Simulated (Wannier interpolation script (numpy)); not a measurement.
# Spin Hall conductivity of Al₂Os

Al₂Os, tetragonal, space group I4/mmm (No. 139), with a = 3.155 Å and c = 8.303 Å. The sum runs over 78 × 78 × 78 k-points of a Wannier model, built from a PBE run with spin–orbit coupling in Quantum ESPRESSO on 6 × 6 × 6 points, with Fermi occupations at 300 K. σ^z_xy is the flow along x of spin along z, driven by a field along y. Values are in (ħ/e) S/cm and double in the other common unit, ħ/2e. Here x lies along a and z along c. The zero of the axis lies in the band gap.

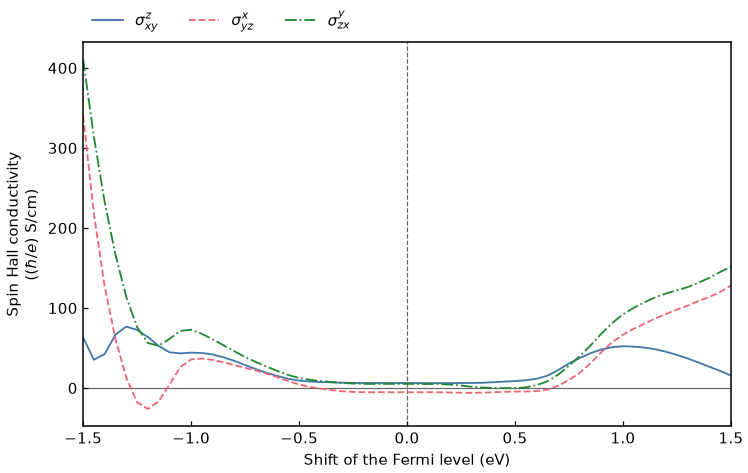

With the Fermi level in the gap the component σ^z_xy is 6 (ħ/e) S/cm, a value that isn't quantised. σ^z_xy keeps its sign over the range shown. σ^z_xy lies farthest from zero at −1.30 eV, with 77 (ħ/e) S/cm. Other potentials or Wannier functions can move such values by a tenth or more. Small kinks in the curve can come from the finite mesh. The other components shown are σ^x_yz = −5 and σ^y_zx = 5 (ħ/e) S/cm at the Fermi level. The shift moves the filling alone; the bands stay those of the pure crystal. This is the intrinsic part alone; skew scattering and side jump are left out. The structure is taken as given: this run doesn't tell whether it is the form that the compound takes at room conditions.

Unless a measurement is named, the values are calculated.

Wall times in the study that this comes from, which may hold more runs than are used here (PBE, spin-orbit, Al2Os, 3 atoms, cutoff 1034 eV), on shared hosts:

| program | run | k-mesh | hardware | wall time |
| --- | --- | --- | --- | --- |
| Quantum ESPRESSO's pw.x | SCF | 9×9×9 | 4 MPI ranks of Arm Neoverse V1 | 2.4 min |
| Quantum ESPRESSO's pw.x | states at fixed density | 6×6×6 | 4 MPI ranks of Arm Neoverse V1 | 14 min |
| Wannier interpolation script | sums over meshes up to 78×78×78 | 6×6×6 | 4 threads of Arm Neoverse V1 | 55 s |

Each time is that of one step. Some steps read the files of earlier runs, which need not all be listed here.
